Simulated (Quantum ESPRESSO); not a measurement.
# MgB2 (P6/mmm): zone-centre phonons

Aim: the zone-centre modes of MgB2 (P6/mmm).

Calculated with Quantum ESPRESSO 7.5; DFT LDA, scalar-relativistic, plane waves, PseudoDojo norm-conserving pseudopotentials.

**What experiment says.**

For MgB2, AlB2-type hexagonal (polycrystalline, reacted from the elements at 850 C in Ta capsules), “MgB2 under pressure: phonon calculations, Raman spectroscopy, and optical reflectance” (2001, arxiv:cond-mat/0105402) gives, by x-ray powder diffraction: lattice constant a 308.63 ± 0.03 pm; lattice constant c 352.34 ± 0.03 pm.

“Multi-Gap Superconductivity in MgB2: Magneto-Raman Spectroscopy” (2007, arxiv:0710.2801) quotes from earlier work for MgB2, hexagonal AlB2-type (single crystals, earlier experiments, 300 K): Raman mode (E2g boron stretching mode at Gamma) about 635 cm⁻¹ [Rounded summary of several literature measurements; very broad, strongly anharmonic line …].

### Step 1. The structure

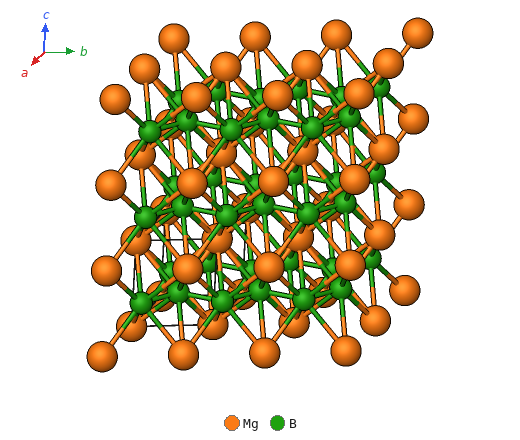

Start, viewed from a free direction; magnesium orange, boron green. 2×3×3 cells are drawn. Some periodic images of atoms are drawn too.

Coordinates:

```
Mg B
1.0
     3.08500    0.00000    0.00000
    -1.54250    2.67169    0.00000
     0.00000    0.00000    3.52300
Mg B
1 2
Direct
  0.00000 0.00000 0.00000
  0.33333 0.66667 0.50000
  0.66667 0.33333 0.50000
```

### Step 2. A first look

A cheap run with smearing and empty bands tells whether the crystal has a gap, which decides between fixed occupations and smearing later on.

The input, probe.in:

```
 &control
    calculation='scf',
    prefix='x',
    outdir='./tmp',
    pseudo_dir='./pseudo',
    tprnfor=.true.,
    tstress=.true.,
    verbosity='high',
 /
 &system
    ibrav=4,
    celldm(1)=5.82980509,
    celldm(3)=1.14197731,
    nat=3,
    ntyp=2,
    ecutwfc=84.0,
    occupations='smearing',
    smearing='gaussian',
    degauss=0.01,
 /
 &electrons
    conv_thr=1.0d-07,
    mixing_beta=0.7,
    electron_maxstep=100,
 /
ATOMIC_SPECIES
 Mg     24.3050  Mg.upf
 B      10.8100  B.upf
ATOMIC_POSITIONS crystal
 Mg     0.000000000   0.000000000   0.000000000
 B      0.333333333   0.666666667   0.500000000
 B      0.666666667   0.333333333   0.500000000
K_POINTS automatic
 6 6 6 0 0 0
```

The run is started by

```console
OMP_NUM_THREADS=1 mpirun -n 4 pw.x -nk 4 -in probe.in > probe.out
```

The log of the run:

```text
[banners, grids, parts of the stress and lines that vanish by symmetry left out]
Program PWSCF v.7.5
     bravais-lattice index     =            4
     lattice parameter (alat)  =       5.8298  a.u.
[...]
kinetic-energy cutoff     =      84.0000  Ry
     charge density cutoff     =     336.0000  Ry
     scf convergence threshold =      1.0E-07
[...]
Exchange-correlation= SLA  PW   NOGX NOGC
                           (   1   4   0   0   0   0   0)
[...]
24 Sym. Ops., with inversion, found
[...]
(     0          1          0      )
                  (     0          0          1      )
[...]
(  0.0000000  1.0000000  0.0000000 )
                  (  0.0000000  0.0000000  1.0000000 )
[...]
(     0         -1          0      )
                  (     0          0          1      )
[...]
(    -1          0          0      )
                  (     0          0          1      )
[...]
( -0.8660254 -0.5000000  0.0000000 )
                  (  0.0000000  0.0000000  1.0000000 )
[...]
number of k points=    28  Gaussian smearing, width (Ry)=  0.0100
[...]
End of self-consistent calculation
[...]
the Fermi energy is     9.0491 ev
!    total energy              =    -130.42150400 Ry
[...]
convergence has been achieved in   6 iterations
[...]
atom    1 type  1   force =     0.00000000    0.00000000   -0.00000000
     atom    2 type  2   force =     0.00000000    0.00000000    0.00000000
     atom    3 type  2   force =     0.00000000   -0.00000000    0.00000000
[...]
Total force =     0.000000     Total SCF correction =     0.000000
[...]
total   stress  (Ry/bohr**3)                   (kbar)     P=      -72.84
[...]
XML data file, charge density, pseudopotentials, collected wavefunctions

   JOB DONE.
```

Run time: 2.5 s. Hardware: 4 MPI ranks of AMD EPYC 9R45, shared host; 7.8 s of CPU time.

Numbers from this step:

- volume per atom: 9.679 Å³
- pressure: -7.284 GPa
- gap on the k-mesh: 0 eV

No gap opens on this mesh, so smearing is kept; the start stands at -7.3 GPa.

### Step 3. Relaxation

The relaxation runs at a cutoff a fifth above that of the response, since stress converges more slowly with the basis than frequencies do. Forces and stress are brought to rest with tight thresholds.

The input, relax.in:

```
 &control
    calculation='vc-relax',
    prefix='x',
    outdir='./tmp',
    pseudo_dir='./pseudo',
    tprnfor=.true.,
    tstress=.true.,
    forc_conv_thr=2.0d-05,
    etot_conv_thr=1.0d-07,
    nstep=40,
 /
 &system
    ibrav=4,
    celldm(1)=5.82980509,
    celldm(3)=1.14197731,
    nat=3,
    ntyp=2,
    ecutwfc=101,
    occupations='smearing',
    smearing='mv',
    degauss=0.02,
 /
 &electrons
    conv_thr=1.0d-11,
    mixing_beta=0.7,
    electron_maxstep=100,
 /
 &ions
 /
 &cell
    press_conv_thr=0.2,
 /
ATOMIC_SPECIES
 Mg     24.3050  Mg.upf
 B      10.8100  B.upf
ATOMIC_POSITIONS crystal
 Mg     0.000000000   0.000000000   0.000000000
 B      0.333333333   0.666666667   0.500000000
 B      0.666666667   0.333333333   0.500000000
K_POINTS automatic
 15 15 10 0 0 0
```

The run is started by

```console
OMP_NUM_THREADS=1 mpirun -n 4 pw.x -nk 4 -in relax.in > relax.out
```

The log of the run:

```text
[banners, grids, parts of the stress and lines that vanish by symmetry left out]
[banner, memory and clock lines left out]
Program PWSCF v.7.5

[...]
kinetic-energy cutoff     =     101.0000  Ry
     charge density cutoff     =     404.0000  Ry
     scf convergence threshold =      1.0E-11
[...]
energy convergence thresh.=      1.0E-07
     force convergence thresh. =      2.0E-05
     press convergence thresh. =      2.0E-01
     Exchange-correlation= SLA  PW   NOGX NOGC
                           (   1   4   0   0   0   0   0)
[...]
24 Sym. Ops., with inversion, found
[...]
number of k points=   162  Marzari-Vanderbilt smearing, width (Ry)=  0.0200
[...]
End of self-consistent calculation
[...]
the Fermi energy is     8.9217 ev
!    total energy              =    -130.42070926 Ry
[...]
convergence has been achieved in   9 iterations
[...]
atom    1 type  1   force =     0.00000000   -0.00000000   -0.00000000
     atom    2 type  2   force =    -0.00000000   -0.00000000    0.00000000
     atom    3 type  2   force =    -0.00000000    0.00000000    0.00000000
     Total force =     0.000000     Total SCF correction =     0.000000
[...]
total   stress  (Ry/bohr**3)                   (kbar)     P=      -73.82
[...]
number of bfgs steps    =   0
[...]
CELL_PARAMETERS (alat=  5.82980509)
[...]
ATOMIC_POSITIONS (crystal)
Mg              -0.0000000000       -0.0000000000       -0.0000000000
B                0.3333333330        0.6666666670        0.5000000000
B                0.6666666670        0.3333333330        0.5000000000
[...]
New effective cutoffs (rho, wfc):  413.76  103.90
[...]
End of self-consistent calculation
[...]
the Fermi energy is     9.3417 ev
!    total energy              =    -130.42302208 Ry
[...]
convergence has been achieved in   6 iterations
[...]
atom    1 type  1   force =     0.00000000    0.00000000    0.00000000
     atom    2 type  2   force =    -0.00000000   -0.00000000    0.00000000
     atom    3 type  2   force =     0.00000000    0.00000000   -0.00000000
     Total force =     0.000000     Total SCF correction =     0.000000
[...]
total   stress  (Ry/bohr**3)                   (kbar)     P=      -16.39
[...]
number of bfgs steps    =   1
[...]
CELL_PARAMETERS (alat=  5.82980509)
[...]
ATOMIC_POSITIONS (crystal)
Mg              -0.0000000000       -0.0000000000       -0.0000000000
[...]
New effective cutoffs (rho, wfc):  416.90  104.52
[...]
End of self-consistent calculation
[...]
the Fermi energy is     9.4631 ev
!    total energy              =    -130.42315005 Ry
[...]
convergence has been achieved in   6 iterations
[...]
atom    1 type  1   force =     0.00000000    0.00000000   -0.00000000
     atom    2 type  2   force =    -0.00000000    0.00000000    0.00000000
     atom    3 type  2   force =     0.00000000   -0.00000000    0.00000000
     Total force =     0.000000     Total SCF correction =     0.000000
[...]
total   stress  (Ry/bohr**3)                   (kbar)     P=        0.19
[...]
number of bfgs steps    =   2
[...]
CELL_PARAMETERS (alat=  5.82980509)
[...]
ATOMIC_POSITIONS (crystal)
[...]
New effective cutoffs (rho, wfc):  417.28  104.44
[...]
End of self-consistent calculation
[...]
the Fermi energy is     9.4715 ev
!    total energy              =    -130.42316299 Ry
[...]
convergence has been achieved in   6 iterations
[...]
atom    1 type  1   force =    -0.00000000   -0.00000000    0.00000000
     atom    2 type  2   force =     0.00000000    0.00000000    0.00000000
     atom    3 type  2   force =    -0.00000000   -0.00000000   -0.00000000
     Total force =     0.000000     Total SCF correction =     0.000000
[...]
total   stress  (Ry/bohr**3)                   (kbar)     P=        0.63
[...]
number of bfgs steps    =   3
[...]
CELL_PARAMETERS (alat=  5.82980509)
[...]
ATOMIC_POSITIONS (crystal)
[...]
New effective cutoffs (rho, wfc):  417.77  104.53
[...]
End of self-consistent calculation
[...]
the Fermi energy is     9.4725 ev
!    total energy              =    -130.42316717 Ry
[...]
convergence has been achieved in   6 iterations
[...]
atom    1 type  1   force =     0.00000000   -0.00000000   -0.00000000
     atom    2 type  2   force =    -0.00000000   -0.00000000    0.00000000
     atom    3 type  2   force =     0.00000000    0.00000000    0.00000000
     Total force =     0.000000     Total SCF correction =     0.000000
[...]
total   stress  (Ry/bohr**3)                   (kbar)     P=        0.05
[...]
number of bfgs steps    =   4
[...]
small trust_radius: resetting bfgs history
[...]
CELL_PARAMETERS (alat=  5.82980509)
[...]
ATOMIC_POSITIONS (crystal)
[...]
New effective cutoffs (rho, wfc):  417.77  104.53
[...]
End of self-consistent calculation
[...]
the Fermi energy is     9.4722 ev
!    total energy              =    -130.42316718 Ry
[...]
convergence has been achieved in   4 iterations
[...]
atom    1 type  1   force =     0.00000000    0.00000000   -0.00000000
     atom    2 type  2   force =    -0.00000000   -0.00000000   -0.00000000
     atom    3 type  2   force =    -0.00000000   -0.00000000    0.00000000
     Total force =     0.000000     Total SCF correction =     0.000000
[...]
total   stress  (Ry/bohr**3)                   (kbar)     P=        0.00
[...]
bfgs converged in   6 scf cycles and   5 bfgs steps
[...]
End of BFGS Geometry Optimization
     Final enthalpy           =    -130.4231671754 Ry
     File ./tmp/x.bfgs deleted, as requested
[...]
CELL_PARAMETERS (alat=  5.82980509)
[...]
ATOMIC_POSITIONS (crystal)
[...]
B                0.3333333330        0.6666666670        0.5000000000
B                0.6666666670        0.3333333330        0.5000000000
[...]
Final scf calculation at the relaxed structure.
[...]
kinetic-energy cutoff     =     101.0000  Ry
     charge density cutoff     =     404.0000  Ry
     scf convergence threshold =      1.0E-13
[...]
press convergence thresh. =      2.0E-01
     Exchange-correlation= SLA  PW   NOGX NOGC
                           (   1   4   0   0   0   0   0)
[...]
24 Sym. Ops., with inversion, found
[...]
number of k points=   162  Marzari-Vanderbilt smearing, width (Ry)=  0.0200
[...]
c_bands:  1 eigenvalues not converged
     c_bands:  1 eigenvalues not converged
     c_bands:  1 eigenvalues not converged
     c_bands:  1 eigenvalues not converged
     c_bands:  1 eigenvalues not converged
[...]
End of self-consistent calculation
[...]
the Fermi energy is     9.4722 ev
!    total energy              =    -130.42316365 Ry
[...]
convergence has been achieved in  10 iterations
[...]
atom    1 type  1   force =    -0.00000000   -0.00000000    0.00000000
     atom    2 type  2   force =     0.00000000   -0.00000000   -0.00000000
     atom    3 type  2   force =    -0.00000000    0.00000000    0.00000000
     Total force =     0.000000     Total SCF correction =     0.000000
[...]
total   stress  (Ry/bohr**3)                   (kbar)     P=       -0.02
[...]
XML data file, charge density, pseudopotentials, collected wavefunctions
```

Wall time 50 s (4 MPI ranks); 3.3 min of CPU time.

Step by step:

```
step  energy less that of the first step (eV)  largest force (eV/Å)  pressure (GPa)  volume (Å³)
   1                                   0.0000                0.0000           -7.38        29.04
   2                                  -0.0315                0.0000           -1.64        27.96
   3                                  -0.0332                0.0000            0.02        27.66
   4                                  -0.0334                0.0000            0.06        27.64
   5                                  -0.0334                0.0000            0.01        27.63
   6                                  -0.0334                0.0000            0.00        27.63
   7                                  -0.0334                0.0000            0.00        27.63
```

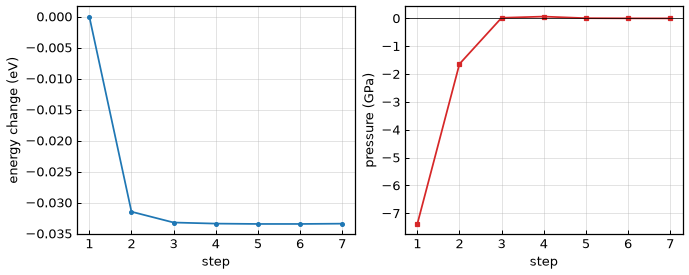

Energy and pressure along the relaxation.

```
conventional cell, symmetrised  before  after  change
                         a (Å)   3.085  3.035  -1.6 %
                         b (Å)   3.085  3.035  -1.6 %
                         c (Å)   3.523  3.463  -1.7 %
              volume (Å³/atom)    9.68   9.21  -4.8 %
```

Final coordinates:

```xyz
3
Lattice="3.0355 0.0000 0.0000 -1.5177 2.6288 0.0000 0.0000 0.0000 3.4628" Properties=species:S:1:pos:R:3 pbc="T T T"
Mg    0.0000    0.0000    0.0000
B     0.0000    1.7525    1.7314
B     1.5177    0.8763    1.7314
```

The last row of the table of steps is pw.x's closing run on a basis chosen anew for the final cell, so its energy can jump.

Numbers from this step:

- volume per atom: 9.211 Å³
- pressure: -0.002 GPa

The volume changes by -4.8 % from the cell with which this run began.

### Step 4. Self-consistent run for the response

The response is built on this ground state, so it is converged far tighter than an energy would need. Smearing stays on, as the first look found no gap above 0.3 eV.

The input, scf.in:

```
 &control
    calculation='scf',
    prefix='x',
    outdir='./tmp',
    pseudo_dir='./pseudo',
    tprnfor=.true.,
    tstress=.true.,
 /
 &system
    ibrav=4,
    celldm(1)=5.7362607,
    celldm(3)=1.14077609,
    nat=3,
    ntyp=2,
    ecutwfc=84.0,
    occupations='smearing',
    smearing='mv',
    degauss=0.02,
 /
 &electrons
    conv_thr=1.0d-12,
    mixing_beta=0.7,
    electron_maxstep=100,
 /
ATOMIC_SPECIES
 Mg     24.3050  Mg.upf
 B      10.8100  B.upf
ATOMIC_POSITIONS crystal
 Mg     0.000000000   0.000000000   0.000000000
 B      0.333333333   0.666666667   0.500000000
 B      0.666666667   0.333333333   0.500000000
K_POINTS automatic
 15 15 10 0 0 0
```

The run is started by

```console
OMP_NUM_THREADS=1 mpirun -n 4 pw.x -nk 4 -in scf.in > scf.out
```

The log of the run:

```text
[banners, grids, parts of the stress and lines that vanish by symmetry left out]
[banner, memory and clock lines left out]
Program PWSCF v.7.5

[...]
kinetic-energy cutoff     =      84.0000  Ry
     charge density cutoff     =     336.0000  Ry
     scf convergence threshold =      1.0E-12
[...]
Exchange-correlation= SLA  PW   NOGX NOGC
                           (   1   4   0   0   0   0   0)
[...]
24 Sym. Ops., with inversion, found
[...]
number of k points=   162  Marzari-Vanderbilt smearing, width (Ry)=  0.0200
[...]
End of self-consistent calculation
[...]
the Fermi energy is     9.4723 ev
!    total energy              =    -130.42311945 Ry
[...]
convergence has been achieved in   9 iterations
[...]
atom    1 type  1   force =     0.00000000    0.00000000   -0.00000000
     atom    2 type  2   force =    -0.00000000    0.00000000   -0.00000000
     atom    3 type  2   force =     0.00000000    0.00000000    0.00000000
     Total force =     0.000000     Total SCF correction =     0.000000
[...]
total   stress  (Ry/bohr**3)                   (kbar)     P=       -0.33
[...]
XML data file, charge density, pseudopotentials, collected wavefunctions
```

Run time: 8.4 s. Hardware: 4 MPI ranks.

Read from the output:

| Item | Value |
| --- | --- |
| pressure | -0.03233 GPa |

The cell stands at -0.032 GPa, close enough for phonons.

(Continued in part 2 of 2.)

[Host names and launcher messages were left out of these logs when they were recorded.]

[Logs are printed without paths, hosts, clocks, repeated set-up lines and the standing remarks that a program may print on its own settings, such as how far it seeks lower states.]

[Hosts, paths, dates, database ids (printed as entryN), source tags and the programs' standing remarks are cut or masked in the printed files.]
